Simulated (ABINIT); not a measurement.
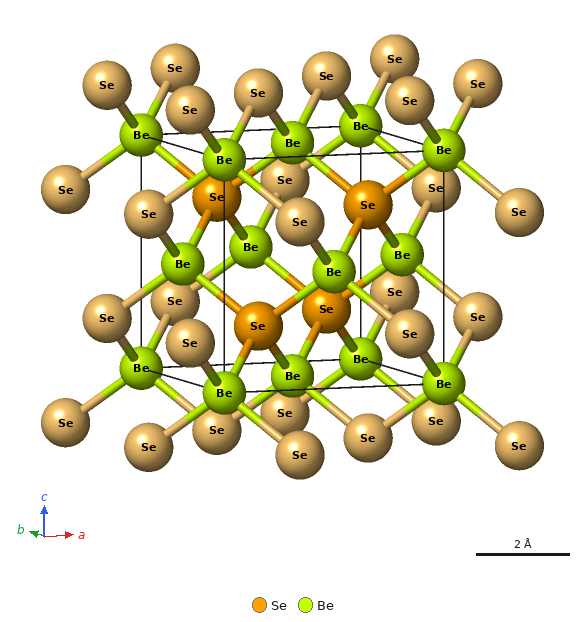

**Figure 1.** The structure as given in the input (ball-and-stick view of the cell 4 times as large as that of the calculation, set on its symmetry axes, seen slightly off an axis; neighbours outside the cell are drawn fainter). Near neighbours in the crystal (not all of them lie inside the picture): Se has 4 Be at 2.20 Å; Be has 4 Se at 2.20 Å.

Run report: BeSe, phonon calculation (part 1 of 3)

- system: BeSe (F-43m, 2 atoms in the cell)
- method: Kohn-Sham DFT of a periodic cell, PBE, JTH PAW PBE v2.0, no spin polarisation (ABINIT 10.8.3)

The structure derives from an entry of the Crystallography Open Database.

Input:
```
# Datasets
ndtset 3

# Pseudopotentials
pp_dirpath "./"
pseudos "Se.GGA_PBE-JTH.xml, Be.GGA_PBE-JTH.xml"

# Structure
acell 6.7747274576 6.7747274576 6.7747274576
rprim
     0.0000000000     0.7071067812     0.7071067812
     0.7071067812     0.0000000000     0.7071067812
     0.7071067812     0.7071067812     0.0000000000
ntypat 2
znucl 34 4
natom 2
typat 1 2
xred
            3/4            3/4            3/4
            0.0            0.0            0.0

# Plane-wave basis
ecut 16.0
pawecutdg 32.0
pawxcdev 0

# k points
ngkpt 4 4 4
nshiftk 4
shiftk
     0.5000000000     0.5000000000     0.5000000000
     0.5000000000     0.0000000000     0.0000000000
     0.0000000000     0.5000000000     0.0000000000
     0.0000000000     0.0000000000     0.5000000000

# Exchange and correlation
ixc 11

# Bands and occupations
nband 5
occopt 1

# SCF cycle
nstep 80
diemac 6.0

# Output
prteig 0
prtebands 0
prtwf 0
prtden 0
prtpot 0

# Dataset 1: ground state
kptopt1 1
tolvrs1 1.0e-11
prtwf1 1
tolwfr1 1.0e-15

# Dataset 2: derivatives of the wave functions by k
iscf2 -3
rfelfd2 2
rfdir2 1 1 1
getwfk2 1
kptopt2 2
nqpt2 1
qpt2 0.0 0.0 0.0
tolwfr2 1.0e-18
prtwf2 1

# Dataset 3: response at q = 0 to electric field, atomic displacements
rfelfd3 3
rfphon3 1
rfatpol3 1 2
rfdir3 1 1 1
getwfk3 1
getddk3 2
kptopt3 2
nqpt3 1
qpt3 0.0 0.0 0.0
tolvrs3 1.0e-8
```

File mrgddb.in:
```
merged_DDB
BeSe
2
runo_DS1_DDB
runo_DS3_DDB
```

File anaddb.abi:
```
ddb_filepath "merged_DDB"
output_file "anaddb.abo"
outdata_prefix "ana"
asr 1
chneut 1
dipdip 1
dieflag 1
enunit 0
nfreq 1
frmin 0.0
frmax 0.0
eivec 1
nph1l 1
qph1l 0.0 0.0 0.0 1.0
nph2l 3
qph2l
  1.0 0.0 0.0 0.0
  0.0 1.0 0.0 0.0
  0.0 0.0 1.0 0.0
```

Run on 1 thread of Arm Neoverse V1, 112 GiB of memory available, shared host.

Launch command:
```bash
abinit run.abi > log 2>&1
mrgddb < mrgddb.in > mrgddb.log 2>&1
anaddb anaddb.abi > anaddb.log 2>&1
```

Output:
```
.Version 10.8.3 of ABINIT
 DATASET    1 : space group F-4 3 m (#216); Bravais cF (face-center cubic)
================================================================================
 Values of the parameters that define the memory need for DATASET  1.
     intxc =       0    ionmov =       0      iscf =      17    lmnmax =       8
     lnmax =       4     mgfft =      27  mpssoang =       2    mqgrid =    3001
     natom =       2  nloc_mem =       2    nspden =       1   nspinor =       1
    nsppol =       1      nsym =      24    n1xccc =       1    ntypat =       2
    occopt =       1   xclevel =       2
       mpw =         678          nfft =       19683          nkpt =          10
 PAW method is used; the additional fine FFT grid is defined by:
   mgfftf=        36    nfftf =     46656
================================================================================
================================================================================

 DATASET    2 : space group F-4 3 m (#216); Bravais cF (face-center cubic)
================================================================================
 Values of the parameters that define the memory need for DATASET  2 (RF).
     intxc =       0      iscf =      -3    lmnmax =       8     lnmax =       4
     mgfft =      27  mpssoang =       2    mqgrid =    3001     natom =       2
  nloc_mem =       2    nspden =       1   nspinor =       1    nsppol =       1
      nsym =      24    n1xccc =       1    ntypat =       2    occopt =       1
   xclevel =       2
      nfft =       19683          nkpt =         128
================================================================================
================================================================================

 DATASET    3 : space group F-4 3 m (#216); Bravais cF (face-center cubic)
================================================================================
 Values of the parameters that define the memory need for DATASET  3 (RF).
     intxc =       0      iscf =       7    lmnmax =       8     lnmax =       4
     mgfft =      27  mpssoang =       2    mqgrid =    3001     natom =       2
  nloc_mem =       2    nspden =       1   nspinor =       1    nsppol =       1
      nsym =      24    n1xccc =       1    ntypat =       2    occopt =       1
   xclevel =       2
      nfft =       19683          nkpt =         128
================================================================================
================================================================================

--------------------------------------------------------------------------------
------------- Echo of variables that govern the present computation ------------
--------------------------------------------------------------------------------
 -outvars: echo values of preprocessed input variables --------
            acell      6.7747274576E+00  6.7747274576E+00  6.7747274576E+00 Bohr
              amu      7.89600000E+01  9.01218200E+00
           diemac      6.00000000E+00
             ecut      1.60000000E+01 Hartree
           getddk1          0
           getddk2          0
           getddk3          2
           getwfk1          0
           getwfk2          1
           getwfk3          1
             iscf1         17
             iscf2         -3
             iscf3          7
              ixc          11
           jdtset        1    2    3
                       outvar_i_n : Printing only first  50 k-points.
           kptopt1          1
           kptopt2          2
           kptopt3          2
         kptrlatt        4   -4    4     -4    4    4     -4   -4    4
          kptrlen      3.83236458E+01
            natom           2
            nband1          5
            nband2          5
            nband3          5
           ndtset           3
            ngfft          27      27      27
          ngfftdg          36      36      36
             nkpt1         10
             nkpt2        128
             nkpt3        128
             nqpt1          0
             nqpt2          1
             nqpt3          1
            nstep          80
             nsym          24
           ntypat           2
        optdriver1          0
        optdriver2          1
        optdriver3          1
        pawecutdg      3.20000000E+01 Hartree
         pawxcdev           0
           prtden           0
        prtebands           0
           prteig           0
            prtwf1          1
            prtwf2          1
            prtwf3          0
           rfelfd1          0
           rfelfd2          2
           rfelfd3          3
           rfphon1          0
           rfphon2          0
           rfphon3          1
            rprim      0.0000000000E+00  7.0710678120E-01  7.0710678120E-01
                       7.0710678120E-01  0.0000000000E+00  7.0710678120E-01
                       7.0710678120E-01  7.0710678120E-01  0.0000000000E+00
           shiftk      5.00000000E-01  5.00000000E-01  5.00000000E-01
          spgroup         216
           tolvrs1     1.00000000E-11
           tolvrs2     0.00000000E+00
           tolvrs3     1.00000000E-08
           tolwfr1     1.00000000E-15
           tolwfr2     1.00000000E-18
           tolwfr3     0.00000000E+00
            typat      1  2
           useylm           1
                       outvars : Printing only first  50 k-points.
           xangst      3.8024999975E+00  3.8024999975E+00  3.8024999975E+00
                       0.0000000000E+00  0.0000000000E+00  0.0000000000E+00
            xcart      7.1856835891E+00  7.1856835891E+00  7.1856835891E+00
                       0.0000000000E+00  0.0000000000E+00  0.0000000000E+00
             xred      7.5000000000E-01  7.5000000000E-01  7.5000000000E-01
                       0.0000000000E+00  0.0000000000E+00  0.0000000000E+00
            znucl       34.00000    4.00000

================================================================================

 chkinp: Checking input parameters for consistency, jdtset=   1.

 chkinp: Checking input parameters for consistency, jdtset=   2.

 chkinp: Checking input parameters for consistency, jdtset=   3.

================================================================================
== DATASET  1 ==================================================================

--- !DatasetInfo
iteration_state: {dtset: 1, }
dimensions: {natom: 2, nkpt: 10, mband: 5, nsppol: 1, nspinor: 1, nspden: 1, mpw: 678, }
cutoff_energies: {ecut:  16.0, pawecutdg:  32.0, }
electrons: {nelect:   1.00000000E+01, charge:   0.00000000E+00, occopt:   1.00000000E+00, tsmear:   1.00000000E-02, }
meta: {optdriver: 0, ionmov: 0, optcell: 0, iscf: 17, paral_kgb: 0, }
...

 Exchange-correlation functional for the present dataset will be:
  GGA: Perdew-Burke-Ernzerhof functional - ixc=11
  J.P.Perdew, K.Burke, M.Ernzerhof, PRL 77, 3865 (1996)

 Real(R)+Recip(G) space primitive vectors, cartesian coordinates (Bohr,Bohr^-1):
 R(1)=  0.0000000  4.7904557  4.7904557  G(1)= -0.1043742  0.1043742  0.1043742
 R(2)=  4.7904557  0.0000000  4.7904557  G(2)=  0.1043742 -0.1043742  0.1043742
 R(3)=  4.7904557  4.7904557  0.0000000  G(3)=  0.1043742  0.1043742 -0.1043742
 Unit cell volume ucvol=  2.1986722E+02 bohr^3
 Angles (23,13,12)=  6.00000000E+01  6.00000000E+01  6.00000000E+01 degrees

 Coarse grid specifications (used for wave-functions):

 getcut: wavevector=  0.0000  0.0000  0.0000  ngfft=  27  27  27
         ecut(hartree)=     16.000   => boxcut(ratio)=   2.13451

 Fine grid specifications (used for densities):

 getcut: wavevector=  0.0000  0.0000  0.0000  ngfft=  36  36  36
         ecut(hartree)=     32.000   => boxcut(ratio)=   2.08675

--- Pseudopotential description ------------------------------------------------
- pspini: atom type   1  psp file is ./Se.GGA_PBE-JTH.xml
 Pseudopotential format is: paw10
 basis_size (lnmax)=  4 (lmn_size=  8), orbitals=   0   0   1   1
 Spheres core radius: rc_sph= 2.21132333
 Shapefunction is BESSEL type: shapef(r,l)=aa(1,l)*jl(q(1,l)*r)+aa(2,l)*jl(q(2,l)*r)
 Radius for shape functions =  2.00656599
 Compensation charge density is not taken into account in XC energy/potential

- pspini: atom type   2  psp file is ./Be.GGA_PBE-JTH.xml
 Pseudopotential format is: paw10
 basis_size (lnmax)=  4 (lmn_size=  8), orbitals=   0   0   1   1
 Spheres core radius: rc_sph= 1.60727588
 Shapefunction is SIN type: shapef(r)=[sin(pi*r/rshp)/(pi*r/rshp)]**2
 Radius for shape functions =  1.40108027
 Compensation charge density is not taken into account in XC energy/potential

   3.52033561E+02                                ecore*ucvol(ha*bohr**3)
--------------------------------------------------------------------------------

================================================================================

--- !BeginCycle
iteration_state: {dtset: 1, }
solver: {iscf: 17, nstep: 80, nline: 4, wfoptalg: 10, }
tolerances: {tolwfr: 1.00E-15, tolvrs: 1.00E-11, }
...

     iter   Etot(hartree)      deltaE(h)  residm     nres2
 ETOT  1  -23.662450638894    -2.366E+01 1.588E+01 1.106E+00
 ETOT  2  -24.406160076487    -7.437E-01 7.093E-04 6.071E-01
 ETOT  3  -24.404126621198     2.033E-03 2.040E-05 1.238E-01
 ETOT  4  -24.404051816653     7.480E-05 7.049E-06 4.667E-03
 ETOT  5  -24.404072211603    -2.039E-05 6.469E-07 4.625E-04
 ETOT  6  -24.404078292283    -6.081E-06 1.368E-08 5.213E-06
 ETOT  7  -24.404078373018    -8.073E-08 1.943E-10 5.716E-07
 ETOT  8  -24.404078393313    -2.030E-08 9.374E-12 1.439E-08
 ETOT  9  -24.404078393617    -3.041E-10 1.943E-12 1.988E-09
 ETOT 10  -24.404078393638    -2.095E-11 1.405E-13 4.089E-11
 ETOT 11  -24.404078393639    -1.396E-12 1.812E-15 3.572E-13
 ETOT 12  -24.404078393639    -3.908E-14 9.853E-16 4.394E-14

 At SCF step   12  max residual=  9.85E-16 < tolwfr=  1.00E-15 AND nres2   =  4.39E-14 < tolvrs=  1.00E-11 =>converged.

 Cartesian components of stress tensor (hartree/bohr^3)
  sigma(1 1)= -1.38989798E-04  sigma(3 2)=  0.00000000E+00
  sigma(2 2)= -1.38989798E-04  sigma(3 1)=  0.00000000E+00
  sigma(3 3)= -1.38989798E-04  sigma(2 1)=  0.00000000E+00

--- !ResultsGS
iteration_state: {dtset: 1, }
comment   : Summary of ground state results
lattice_vectors:
- [  0.0000000,   4.7904557,   4.7904557, ]
- [  4.7904557,   0.0000000,   4.7904557, ]
- [  4.7904557,   4.7904557,   0.0000000, ]
lattice_lengths: [   6.77473,    6.77473,    6.77473, ]
lattice_angles: [ 60.000,  60.000,  60.000, ] # degrees, (23, 13, 12)
lattice_volume:   2.1986722E+02
convergence: {deltae: -3.908E-14, res2:  4.394E-14, residm:  9.853E-16, diffor: null, }
etotal    :  -2.44040784E+01
entropy   :   0.00000000E+00
fermie    :   5.52491093E-02
cartesian_stress_tensor: # hartree/bohr^3
- [ -1.38989798E-04,   0.00000000E+00,   0.00000000E+00, ]
- [  0.00000000E+00,  -1.38989798E-04,   0.00000000E+00, ]
- [  0.00000000E+00,   0.00000000E+00,  -1.38989798E-04, ]
pressure_GPa:   4.0892E+00
xred      :
- [  7.5000E-01,   7.5000E-01,   7.5000E-01, Se]
- [  0.0000E+00,   0.0000E+00,   0.0000E+00, Be]
cartesian_forces: # hartree/bohr
- [  0.00000000E+00,   0.00000000E+00,   0.00000000E+00, ]
- [  0.00000000E+00,   0.00000000E+00,   0.00000000E+00, ]
force_length_stats: {min:   0.00000000E+00, max:   0.00000000E+00, mean:   0.00000000E+00, }
...
```

Timing: the PBE phonon run behind this took 2 min of wall time on one thread of Arm Neoverse V1. The machine was shared, so the time is rough.
